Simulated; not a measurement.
Single-point calculation of TiAl

TiAl (P4mm, 2 atoms in the cell), computed with DFT PBE, scalar-relativistic, plane waves, PAW, no spin polarisation.

The structure derives from an entry of the Crystallography Open Database. Figures and captions count atoms from 1; the log counts them from 0 in places.

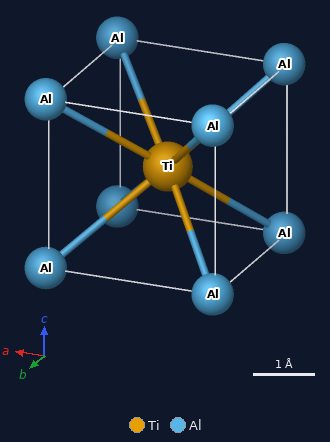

Fig. 1: The structure as given in the input (ball-and-stick view of the cell of the calculation, seen at an oblique angle). Near neighbours in the crystal (not all of them lie inside the picture): Ti has 8 Al at 2.59 to 2.64 Å; Al has 8 Ti at 2.59 to 2.64 Å.

**Input**
```yaml
crystal:
  lattice:
    - [3.018, 0.0, 0.0]
    - [0.0, 3.018, 0.0]
    - [0.0, 0.0, 3.018]
  atoms:
    - { symbol: Ti, position: [0.5, 0.5, 0.5] }
    - { symbol: Al, position: [0.0165672631, 0.0, 0.0] }
basis:
  ecutwfc: 500
  fft_grid_basis: typed
kpoints:
  mp_grid: { grid: [12, 12, 12] }
hamiltonian:
  xc: pbe
scf:
  occupations: { method: gaussian, width: 0.05 }
output:
  forces: true
  stress: true
  eigenvalues: true
  bader: true
  write_density: true
  volumetric_format: npy
```

Run as:
```bash
dft run input.yaml --threads 2 --pin off --max-ram 4096MiB --backend cpu --events-out ev --progress --plain --runs-dir out
```

**The program's output**
```
Engine: dft, x86_64-unknown-linux-gnu
Pseudopotentials: kind: paw
Pseudopotential: Ti, paw, valence charge 12, recommended cutoff 420 eV (normal), Ti.paw
Pseudopotential: Al, paw, valence charge 3, recommended cutoff 420 eV (normal), Al.paw
Functional definition: PBE
  parameter kappa = 0.804
  parameter beta = 0.06672455060314922
  exchange = pbe_x(kappa = kappa, mu = beta*pi^2/3)
  correlation = pbe_c(beta = beta)
Crystal: 2 atoms, lattice volume = 27.489 Å³
Basis set: ecut = 500 eV, 739 PW (Γ), exchange–correlation on 48×48×48 points (8 copies of the dense FFT grid, shifted against one another)
Bands: 12, of which v1, the nominal top of the filled ones, is band 8 counted from 1 (7 counted from 0)
Symmetry: 8 space group operations
Space group: P4mm (ITA 99), of the structure as read, at distance tolerance 3.0e-5 Å
k-points: 196 of 1728 (time reversal used)
Non-local potential: Ti, projectors of the file, l = 0: 3, l = 1: 2, l = 2: 3, l = 3: 1
Non-local potential: Al, projectors of the file, l = 0: 2, l = 1: 2, l = 2: 1
PAW form: soft (Blöchl's): semilocal exchange-correlation on the pseudo side does not see the compensation charge
PAW one-centre angular grid: Ti, 590 points (default); XC on 64 Gauss nodes
PAW one-centre angular grid: Al, 110 points (default); XC on 64 Gauss nodes
Initial density: superposition of atomic densities (neutral atoms: chi_scale 0, normalization atom), corrected by the library's trained network
Initial wavefunctions: pseudopotential atomic-orbital guess
Functional: x = pbe(κ = 0.804, μ = 0.2195149727645171), c = pbe(β = 0.06672455060314922)
SCF iter   1: F=—  HF=-3037.361981 eV  |F-HF|=—  |Δ(HF+E_count)|=         —  Δρ=8.47e-3  dr2=2.65e-2  ethr=1.77e-3  ⟨swp⟩=5.0  Hψ=11873  notcnv=0
preconditioner: auto → none  [insulator: Δε(μ)=0.057 eV  Ē_g=6.022 eV  σ=0.050 eV  W_gap=0.51  n_scr=6 (ndim 8)  ℏωp=18.7 eV  f_vac=0.000  D(μ)=1.54/eV (n_scr^D=18)  ε∞_Penn≈10.7]
SCF iter   2: F=—  HF=-3037.355959 eV  |F-HF|=—  |Δ(HF+E_count)|=   6.02e-3  Δρ=2.84e-3  dr2=2.86e-3  ethr=1.77e-4  ⟨swp⟩=2.0  Hψ=4703  notcnv=0  defer=55
SCF iter   3: F=—  HF=-3037.355315 eV  |F-HF|=—  |Δ(HF+E_count)|=   6.44e-4  Δρ=3.14e-4  dr2=1.39e-5  ethr=1.90e-5  ⟨swp⟩=2.1  Hψ=2869  notcnv=0  defer=56
SCF iter   4: F=—  HF=-3037.355308 eV  |F-HF|=—  |Δ(HF+E_count)|=   6.96e-6  Δρ=5.17e-5  dr2=2.71e-7  ethr=9.25e-8  ⟨swp⟩=2.2  Hψ=3029  notcnv=0  defer=55
iter 5 did not close the SCF: its close was put off for the readings that it lacked (scf_convergence_deferred on its scf_iter line)
SCF iter   5: F=-3037.355308 eV  HF=-3037.355308 eV  |F-HF|=2.31e-8  |Δ(HF+E_count)|=   1.83e-7  Δρ=9.44e-6  dr2=2.66e-8  ethr=1.80e-9  ⟨swp⟩=2.4  Hψ=3309  notcnv=0  defer=55
SCF iter   6: F=-3037.355308 eV  HF=-3037.355308 eV  |F-HF|=3.22e-10  |Δ(HF+E_count)|=   1.14e-8  Δρ=1.26e-6  dr2=3.85e-10  ethr=1.77e-10  ⟨swp⟩=2.9  Hψ=8119  notcnv=0
the search or the solves at the SCF's close seem to have found levels that the self-consistency loop had missed (the run counts 1). By its estimate they hold under 1e-12 electrons; where the run keeps them, the occupations were computed again with them
SCF 1 converged in 6 iterations: F = -3037.355308 eV  dr2 = 3.85e-10
  greatest PAW one-centre occupation: 0.999 electrons in one spin orbital (limit 2), on the Ti atom at site 0 (counted from 0), in its partial waves of l = 0
```

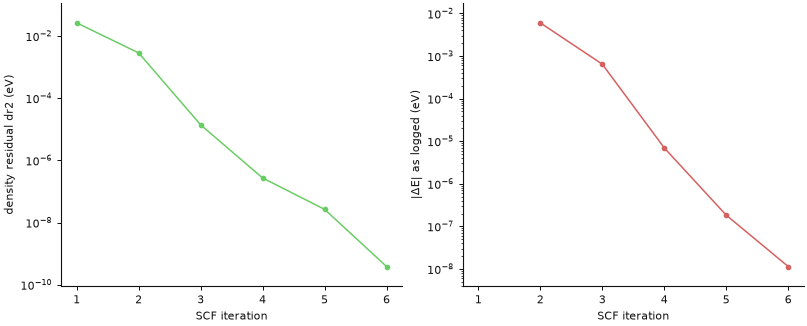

Fig. 2: Convergence of the self-consistent field: density residual dr2 and size of the energy change against the SCF iteration. The residual falls at every step.

```
SCF converged after 6 iterations
Free energy (F): -3037.355308 eV
Harris-Foulkes:  -3037.355308 eV  (|F-HF|=3.22e-10)
Internal energy: -3037.353485 eV  (E = F + TS)
E sigma→0 (E₀):  -3037.354396 eV
Entropy (-TS):   -0.001823 eV (-0.912 meV/atom)
Fermi energy:    13.683132 eV
--- Per-component energies (eV) ---
  E_band       = -128.564468
  E_kinetic    = 303.722686
  E_local      = -941.380739  (includes V_loc(G=0)·N_el)
  E_nonlocal   = 20.243226
  E_hartree    = 410.359205
  E_xc         = -140.356825
  E_vxc        = -155.075139  (∫ρ·V_xc dr)
  E_paw        = -1516.678851  (= ΣΔE_a)
  E_vpaw       = -176.792270  (= ΣTr[D̂ρ^β])
  E_aug_tail   = 0.000095  (compensation charges beyond the density's cutoff)
  E_ewald      = -1173.262283
  E_smearing   = -0.001823  (= −TS)
  E_closure    = -0.000000  (closes the sum)
  Σ components = -3037.355308   (vs F -3037.355308, Δ=0.00e0)
--- Forces (eV/Å), atoms counted from 1 ---
  atom   1  Ti     0.49730270     0.00000000     0.00000000
  atom   2  Al    -0.49730064    -0.00000000     0.00000000
  max |Σ_I F_I| component: 2.06e-6 eV/Å
--- Stress (GPa, compression-positive) ---
       25.011141       0.000000       0.000000
        0.000000      25.239376       0.000000
        0.000000       0.000000      25.239376
  P = ⅓ Tr σ = 25.1633 GPa (251.633 kbar)
--- Band table (eV; the first three rows and the last of 196) ---
  k-point 0: bands = ["-42.8725", "-19.0691", "-19.0691", "-19.0685", "3.7176", "11.8108", "11.8123", "15.8507", "15.8530", "15.8530", "18.9147", "18.9147"]
  k-point 1: bands = ["-42.8704", "-19.0899", "-19.0673", "-19.0667", "3.8447", "11.7700", "11.8725", "15.6222", "15.6267", "15.8714", "18.4301", "19.2234"]
  k-point 2: bands = ["-42.8649", "-19.1463", "-19.0624", "-19.0618", "4.2195", "11.5630", "12.0459", "15.1333", "15.1391", "15.9187", "17.6038", "19.9622"]
  k-point 195: bands = ["-42.7858", "-19.2860", "-19.2860", "-19.2852", "10.0609", "10.0654", "10.0654", "15.2730", "17.0735", "17.0735", "17.0804", "17.1126"]
--- Bader charges: 2 sites ---
  site symbol  charge [e]  shift [e]
     0     Ti      0.5451     0.0038
     1     Al     -0.5451     0.0038
  estimated error of the sums over rays = 6.4e-4 e
```

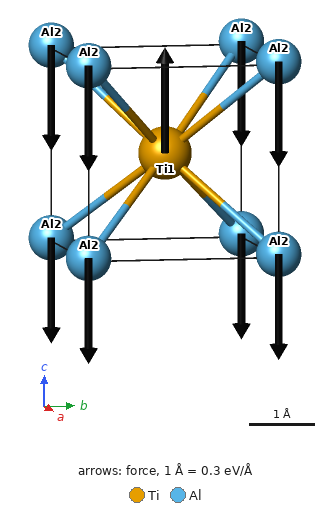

Fig. 3: Forces on the atoms as black arrows (ball-and-stick view of the cell of the calculation, set on other vectors, seen slightly off an axis; atoms are numbered from 1 in the order of the input). The largest act on Ti1 (0.50 eV/Å); Al2 (0.50 eV/Å). The geometry is not a stationary point of this energy.

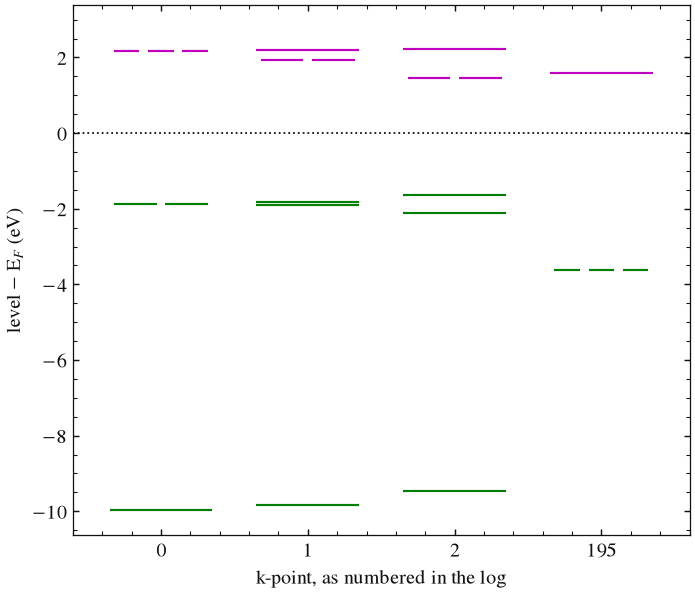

Fig. 4: Kohn–Sham levels near the Fermi level (dotted) at the few k-points that the log prints; levels within 0.02 eV of each other stand side by side. The system is metallic on the full mesh.

**Key numbers**

| quantity | value |
| --- | --- |
| outcome | converged |
| space group (tolerance 0.01 Å) | P4mm (99) |
| electrons treated | 15 |
| free energy | −3037.3553 eV |
| Fermi energy | 13.683 eV |
| gap on the k-point mesh | none (metallic) |
| pressure | 25.16 GPa |
| largest force (length of the vector) | 0.497 eV/Å |
| hardware | 2 threads of Intel Xeon @ 2.50GHz (Skylake/Cascade Lake), 32 GiB of memory available, shared host |
| wall time | 14 s (CPU time 29 s) |
| peak memory | 0.46 GiB |

**Remarks**

The cell is under a pressure of 25 GPa at this level, so it is not at its equilibrium volume.
